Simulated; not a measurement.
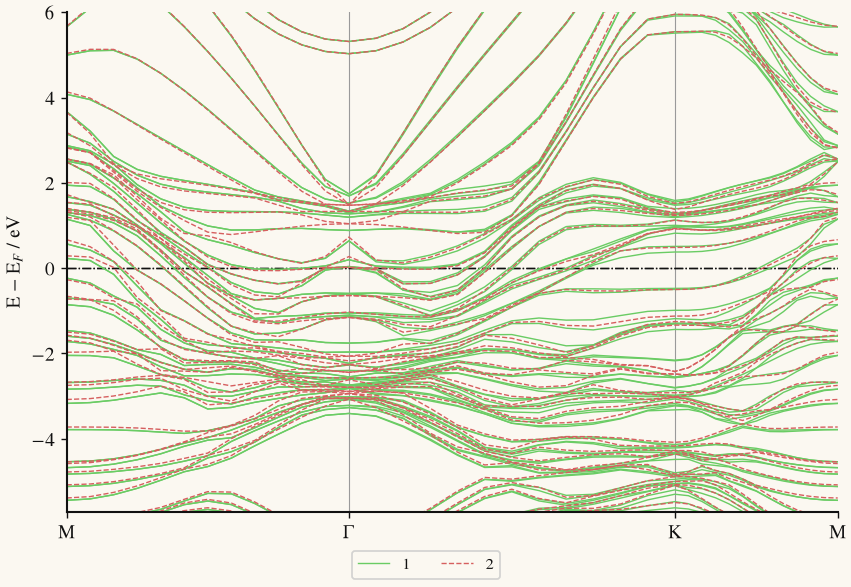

Band structures of a (001) slab cut from OsRu (P-6m2), of composition Os4Ru3 (not the bulk's), ended by Os planes, 7 atoms in the cell, by two methods on the same cell. Each is counted from its own Fermi level.

Q: Which curve is which? The methods: PBE, PBE+SOC.

A: 1 is PBE+SOC; 2 is PBE. PBE+SOC gives a metal and PBE gives a metal. Spin-orbit coupling splits levels that are degenerate without it.

Settings. PBE+SOC: DFT PBE, spin-orbit coupling, plane waves, PAW, 15×15×1 k mesh, 420 eV cutoff, Gaussian smearing of 0.1 eV. PBE: DFT PBE, scalar-relativistic, plane waves, PAW, no spin polarisation, 15×15×1 k mesh, 420 eV cutoff.

Of two timed runs behind this (inputs of 7 atoms), the shorter took 48 s of wall time and the longer 9.5 min, on 2 threads of Arm Neoverse V2. The hosts were shared, and the program was a development build.
